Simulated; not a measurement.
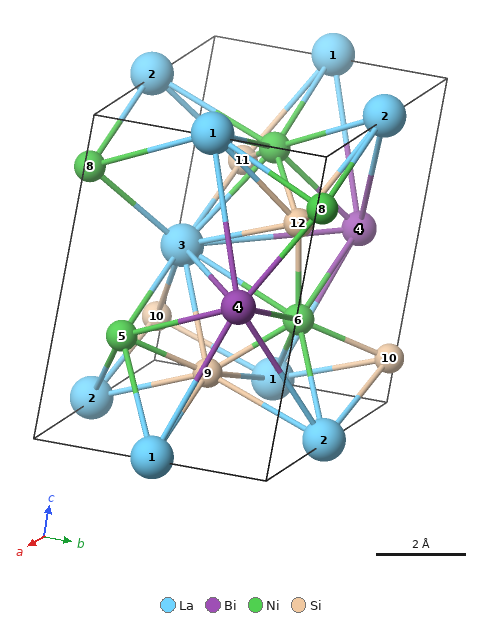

*The structure (ball-and-stick view of the cell of the calculation, seen slightly off an axis; atoms are numbered from 1 in the order of the input). An atom can appear more than once, as a periodic image.*

## Run report: La₃Ni₄BiSi₄, single-point calculation

- system: La₃Ni₄BiSi₄ (12 atoms in the cell)
- method: DFT, PBE, plane waves, PAW, no spin polarisation

The structure derives from a Materials Project entry. Figures and captions count atoms from 1; the log counts them from 0 in places.

**Input**
```yaml
crystal:
  lattice:
    - [4.2592469496, -4.1644488815, -0.0018325162]
    - [4.2592305742, 4.1644325061, -0.0012593187]
    - [-2.1321340202, 2.0826898725, 6.8064213983]
  atoms:
    - { symbol: La, position: [-0.0041183615, 0.5053113155, 0.0074879665] }
    - { symbol: La, position: [0.510291608, -0.0069365474, 0.0073697253] }
    - { symbol: La, position: [0.5039312194, 0.2492652932, 0.5095069717] }
    - { symbol: Bi, position: [0.0018871244, 0.7504385563, 0.5041357264] }
    - { symbol: Ni, position: [0.9142020021, 0.2488596094, 0.3298687181] }
    - { symbol: Ni, position: [0.4110744023, 0.7493147591, 0.3228368601] }
    - { symbol: Ni, position: [0.3993371052, 0.5118991563, 0.8194975508] }
    - { symbol: Ni, position: [0.9189647701, -0.0131179343, 0.8193348889] }
    - { symbol: Si, position: [0.5661509285, 0.4812548777, 0.1609251735] }
    - { symbol: Si, position: [0.0937719412, 0.0172242637, 0.1605876614] }
    - { symbol: Si, position: [0.0844073289, 0.2495570047, 0.6705865505] }
    - { symbol: Si, position: [0.5804999894, 0.7491787572, 0.6616705233] }
basis:
  ecutwfc: "800 eV"
kpoints:
  mp_grid: { grid: [4, 4, 4] }
hamiltonian:
  xc: pbe
scf:
  occupations: { method: gaussian, width: 0.05 }
  n_extra_bands: 16
output:
  forces: true
  eigenvalues: true
  stress: true
accuracy: low
```

Hardware: 8 threads of Arm Neoverse V2, 24 GiB of memory available, shared host.

Run as:
```bash
dft run input.yaml --threads 8 --pin off --max-ram 14336MiB --backend cpu --events-out ev --progress --plain --runs-dir out
```

**Log**
```
scf.n_extra_bands = 16 over 68 filled bands (N_el = 136.0): the run solves 84 bands
Engine: dft, aarch64-unknown-linux-gnu
Pseudopotentials: kind: paw
Pseudopotential: La, paw, valence charge 11, recommended cutoff 420 eV (normal), La.paw
Pseudopotential: Bi, paw, valence charge 15, recommended cutoff 420 eV (normal), Bi.paw
Pseudopotential: Ni, paw, valence charge 18, recommended cutoff 420 eV (normal), Ni.paw
Pseudopotential: Si, paw, valence charge 4, recommended cutoff 420 eV (normal), Si.paw
Functional definition: PBE
  parameter kappa = 0.804
  parameter beta = 0.06672455060314922
  exchange = pbe_x(kappa = kappa, mu = beta*pi^2/3)
  correlation = pbe_c(beta = beta)
Crystal: 12 atoms, lattice volume = 241.423 Å³
Basis set: ecut = 800 eV, 12375 PW (Γ), exchange–correlation on 120×120×144 points (8 copies of the dense FFT grid, shifted against one another)
Bands: 84, of which v1, the nominal top of the filled ones, is band 68 counted from 1 (67 counted from 0)
Symmetry: 1 space group operations
Space group: P1 (ITA 1), of the structure as read, at distance tolerance 6.2e-5 Å
k-points: 36 of 64 (time reversal used)
Non-local potential: La, projectors of the file, l = 0: 3, l = 1: 2, l = 2: 2, l = 3: 3
Non-local potential: Bi, projectors of the file, l = 0: 2, l = 1: 2, l = 2: 2, l = 3: 2
Non-local potential: Ni, projectors of the file, l = 0: 3, l = 1: 2, l = 2: 3, l = 3: 1
Non-local potential: Si, projectors of the file, l = 0: 2, l = 1: 2, l = 2: 2
PAW form: soft (Blöchl's): semilocal exchange-correlation on the pseudo side does not see the compensation charge
PAW one-centre angular grid: La, 590 points (default); XC on 64 Gauss nodes
PAW one-centre angular grid: Bi, 590 points (default); XC on 64 Gauss nodes
PAW one-centre angular grid: Ni, 590 points (default); XC on 64 Gauss nodes
PAW one-centre angular grid: Si, 110 points (default); XC on 64 Gauss nodes
Initial density: superposition of atomic densities (neutral atoms: chi_scale 0, normalization atom), corrected by the library's trained network
Initial wavefunctions: pseudopotential atomic-orbital guess
Functional: x = pbe(κ = 0.804, μ = 0.2195149727645171), c = pbe(β = 0.06672455060314922)
SCF iter   1: F=—  HF=-57055.544963 eV  |F-HF|=—  |Δ(HF+E_count)|=         —  Δρ=5.28e-3  dr2=5.38e-2  ethr=1.77e-3  ⟨swp⟩=7.6  Hψ=13176  notcnv=0  defer=57
preconditioner: auto → Kerker (q_TF=auto, 2.479 Å⁻¹)  [metal: Δε(μ)=0.012 eV  Ē_g=9.087 eV  σ=0.050 eV  W_gap=0.14  n_scr=62 (ndim 8)  ℏωp=23.7 eV  f_vac=0.000  D(μ)=8.57/eV (n_scr^D=66)]
SCF iter   2: F=—  HF=-57055.541228 eV  |F-HF|=—  |Δ(HF+E_count)|=   3.73e-3  Δρ=2.24e-3  dr2=1.67e-2  ethr=3.96e-5  ⟨swp⟩=2.0  Hψ=5114  notcnv=0  defer=228
SCF iter   3: F=—  HF=-57055.538633 eV  |F-HF|=—  |Δ(HF+E_count)|=   2.60e-3  Δρ=1.36e-3  dr2=5.66e-3  ethr=1.23e-5  ⟨swp⟩=2.0  Hψ=4022  notcnv=0  defer=228
SCF iter   4: F=—  HF=-57055.537854 eV  |F-HF|=—  |Δ(HF+E_count)|=   7.79e-4  Δρ=2.59e-4  dr2=5.51e-4  ethr=4.17e-6  ⟨swp⟩=2.0  Hψ=3601  notcnv=0  defer=228
SCF iter   5: F=—  HF=-57055.537757 eV  |F-HF|=—  |Δ(HF+E_count)|=   9.68e-5  Δρ=1.08e-4  dr2=3.24e-5  ethr=4.05e-7  ⟨swp⟩=2.0  Hψ=3978  notcnv=0  defer=228
SCF iter   6: F=—  HF=-57055.537869 eV  |F-HF|=—  |Δ(HF+E_count)|=   1.12e-4  Δρ=7.66e-5  dr2=1.14e-5  ethr=2.38e-8  ⟨swp⟩=2.0  Hψ=4725  notcnv=0  defer=228
SCF iter   7: F=—  HF=-57055.537869 eV  |F-HF|=—  |Δ(HF+E_count)|=   4.96e-7  Δρ=1.96e-5  dr2=7.97e-7  ethr=8.38e-9  ⟨swp⟩=2.0  Hψ=4045  notcnv=0  defer=228
SCF iter   8: F=-57055.537868 eV  HF=-57055.537868 eV  |F-HF|=5.76e-8  |Δ(HF+E_count)|=   3.04e-8  Δρ=5.82e-6  dr2=8.08e-8  ethr=7.35e-11  ⟨swp⟩=14.0  Hψ=18880  notcnv=0
SCF 1 converged in 8 iterations: F = -57055.537868 eV  dr2 = 8.08e-8
  greatest PAW one-centre occupation: 1.001 electrons in one spin orbital (limit 2), on the Ni atom at site 5 (counted from 0), in its partial waves of l = 1
```

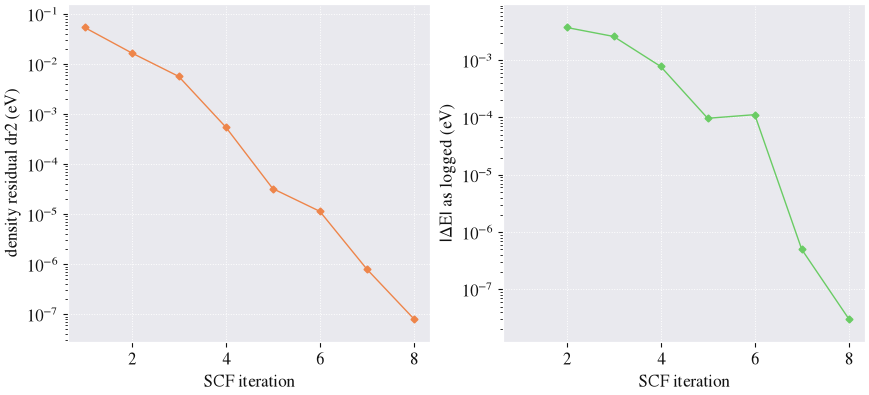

*Convergence of the self-consistent field: density residual dr2 and size of the energy change against the SCF iteration.*

The residual falls at every step.

```
SCF converged after 8 iterations
Free energy (F): -57055.537868 eV
Harris-Foulkes:  -57055.537868 eV  (|F-HF|=5.76e-8)
Internal energy: -57055.526850 eV  (E = F + TS)
E sigma→0 (E₀):  -57055.532359 eV
Entropy (-TS):   -0.011018 eV (-0.918 meV/atom)
Fermi energy:    11.978219 eV
--- Per-component energies (eV) ---
  E_band       = -1626.315991
  E_kinetic    = 2179.477482
  E_local      = -22217.095482  (includes V_loc(G=0)·N_el)
  E_nonlocal   = 3499.523076
  E_hartree    = 9367.334369
  E_xc         = -1132.585771
  E_vxc        = -1215.467230  (∫ρ·V_xc dr)
  E_paw        = -35491.913146  (= ΣΔE_a)
  E_vpaw       = -2607.384383  (= ΣTr[D̂ρ^β])
  E_aug_tail   = 0.000307  (compensation charges beyond the density's cutoff)
  E_ewald      = -13260.267685
  E_smearing   = -0.011018  (= −TS)
  E_closure    = -0.000000  (closes the sum)
  Σ components = -57055.537868   (vs F -57055.537868, Δ=0.00e0)
--- Forces (eV/Å), atoms counted from 1 ---
  atom   1  La     0.00067282     0.00722689    -0.00143409
  atom   2  La     0.00302555    -0.00838269    -0.00442832
  atom   3  La     0.00198795     0.00045272    -0.01453885
  atom   4  Bi    -0.00269459    -0.00292483    -0.00141239
  atom   5  Ni     0.00418621    -0.00164728    -0.00413600
  atom   6  Ni    -0.00245532     0.00193409     0.00926099
  atom   7  Ni    -0.00201892    -0.00268420    -0.00509430
  atom   8  Ni    -0.00297196     0.00184475    -0.00381458
  atom   9  Si     0.00368835     0.00025345     0.01069280
  atom  10  Si    -0.00438860     0.00306611     0.01106744
  atom  11  Si     0.00237322    -0.00202857    -0.00465792
  atom  12  Si    -0.00140570     0.00288575     0.00842000
  max |Σ_I F_I| component: 7.52e-5 eV/Å
--- Stress (GPa, compression-positive) ---
        0.068408       0.010674       0.010966
        0.010676       0.064564       0.011698
        0.010966       0.011698       0.059252
  P = ⅓ Tr σ = 0.0641 GPa (0.641 kbar)
--- Band table (eV; the first three rows and the last of 36) ---
  k-point 0: bands = ["-91.0358", "-91.0338", "-90.9947", "-90.9843", "-51.5117", "-51.5067", "-51.5049", "-51.5021", "-51.4991", "-51.4950", "-51.4473", "-51.4390", "-51.3058", "-51.3045", "-51.2296", "-51.2292", "-20.1430", "-20.0979", "-20.0475", "-10.9337", "-10.9314", "-10.9008", "-10.8949", "-10.8766", "-4.2893", "-4.1407", "-4.0822", "-4.0511", "-3.9207", "-3.8259", "-3.8127", "-3.7844", "-3.7050", "0.4924", "4.0032", "4.4480", "4.6388", "4.9575", "7.5048", "7.7938", "8.0396", "8.4154", "8.7935", "9.2061", "9.3237", "9.4284", "9.4698", "9.7837", "9.7945", "9.9192", "9.9577", "10.0515", "10.1187", "10.1567", "10.1869", "10.2414", "10.3371", "10.4244", "10.4884", "10.5615", "10.6108", "10.6457", "11.1218", "11.2047", "11.4793", "11.5920", "11.6889", "11.7122", "11.8375", "12.1984", "12.5272", "12.9358", "13.0442", "13.5346", "14.0830", "14.2518", "14.3082", "14.3467", "14.3712", "14.4060", "14.4831", "14.4970", "14.5476", "14.5567"]
  k-point 1: bands = ["-91.0358", "-91.0338", "-90.9947", "-90.9843", "-51.5117", "-51.5067", "-51.5049", "-51.5021", "-51.4991", "-51.4950", "-51.4473", "-51.4390", "-51.3058", "-51.3045", "-51.2296", "-51.2292", "-20.1400", "-20.0979", "-20.0505", "-10.9337", "-10.9314", "-10.9008", "-10.8949", "-10.8767", "-4.2411", "-4.1325", "-4.0831", "-4.0553", "-3.9284", "-3.8421", "-3.7993", "-3.7784", "-3.7688", "0.5671", "3.8458", "4.4481", "4.6383", "4.9660", "7.5012", "8.0639", "8.0909", "8.4486", "8.8300", "9.0169", "9.1624", "9.3465", "9.6071", "9.7840", "9.8315", "9.8880", "10.0225", "10.0859", "10.1572", "10.1864", "10.2029", "10.2334", "10.3493", "10.4280", "10.5591", "10.5651", "10.6114", "10.6194", "10.9773", "11.2132", "11.5114", "11.5593", "11.6892", "11.7444", "11.9765", "12.2786", "12.2846", "12.7060", "12.8983", "13.2811", "14.0070", "14.0945", "14.2882", "14.3362", "14.4205", "14.4448", "14.4629", "14.5090", "14.5478", "14.5795"]
  k-point 2: bands = ["-91.0358", "-91.0338", "-90.9947", "-90.9843", "-51.5117", "-51.5067", "-51.5049", "-51.5021", "-51.4991", "-51.4950", "-51.4473", "-51.4390", "-51.3058", "-51.3045", "-51.2296", "-51.2292", "-20.1369", "-20.0979", "-20.0537", "-10.9337", "-10.9314", "-10.9008", "-10.8949", "-10.8768", "-4.1891", "-4.0975", "-4.0874", "-4.0592", "-3.9353", "-3.8784", "-3.8516", "-3.7909", "-3.7561", "0.6452", "3.6960", "4.4482", "4.6383", "4.9702", "7.5359", "8.0469", "8.3381", "8.5506", "8.7576", "8.9102", "9.1709", "9.2644", "9.6745", "9.7628", "9.8275", "9.9286", "10.0827", "10.0888", "10.1620", "10.2227", "10.2480", "10.2905", "10.3365", "10.4582", "10.5623", "10.5790", "10.6056", "10.8342", "10.9047", "11.0820", "11.2687", "11.4176", "11.7224", "11.7803", "11.8953", "12.1416", "12.4434", "12.6009", "12.6463", "13.0997", "13.9123", "14.0802", "14.2647", "14.3780", "14.4214", "14.4308", "14.4678", "14.5553", "14.5612", "14.5728"]
  k-point 35: bands = ["-91.0358", "-91.0338", "-90.9947", "-90.9843", "-51.5117", "-51.5067", "-51.5049", "-51.5021", "-51.4991", "-51.4950", "-51.4473", "-51.4390", "-51.3058", "-51.3045", "-51.2296", "-51.2292", "-20.1221", "-20.1149", "-20.0494", "-10.9325", "-10.9313", "-10.9012", "-10.8952", "-10.8765", "-4.2926", "-4.2163", "-4.1462", "-4.0741", "-3.9104", "-3.8747", "-3.7734", "-3.7578", "-3.7445", "0.8907", "4.1675", "4.1834", "4.8014", "4.9638", "7.5025", "7.7706", "8.4381", "8.8722", "8.9141", "9.0802", "9.1800", "9.2193", "9.4996", "9.5328", "9.7089", "9.7217", "9.7874", "9.9354", "10.0307", "10.1128", "10.2064", "10.2513", "10.3139", "10.3539", "10.3778", "10.5998", "10.6133", "10.6685", "10.9933", "11.0655", "11.4128", "11.4919", "11.8507", "11.9666", "12.6064", "12.7932", "13.0109", "13.1348", "13.3727", "13.4253", "13.4785", "13.7622", "13.8464", "14.0984", "14.2546", "14.3276", "14.4004", "14.4263", "14.5791", "14.6052"]
```

**Results in brief**

- outcome: converged
- electrons treated: 136
- free energy: −57055.5379 eV
- Fermi energy: 11.978 eV
- gap on the k-point mesh: none (metallic)
- largest force (length of the vector): 0.015 eV/Å
- wall time: 24 s (CPU time 3.1 min)
- peak memory: 3.2 GiB

**Remarks**

Settings chosen away from the usual ones: accuracy set to low; basis.ecutwfc set to 800 eV (from 420); scf.n_extra_bands set to 16. These settings are looser than, or depart from, a standard set-up, so the numbers are not reference values for this system. The input asks for low accuracy. The run has no spin polarisation, so a magnetic state may lie lower. Spin–orbit coupling is left out, which matters for Bi.
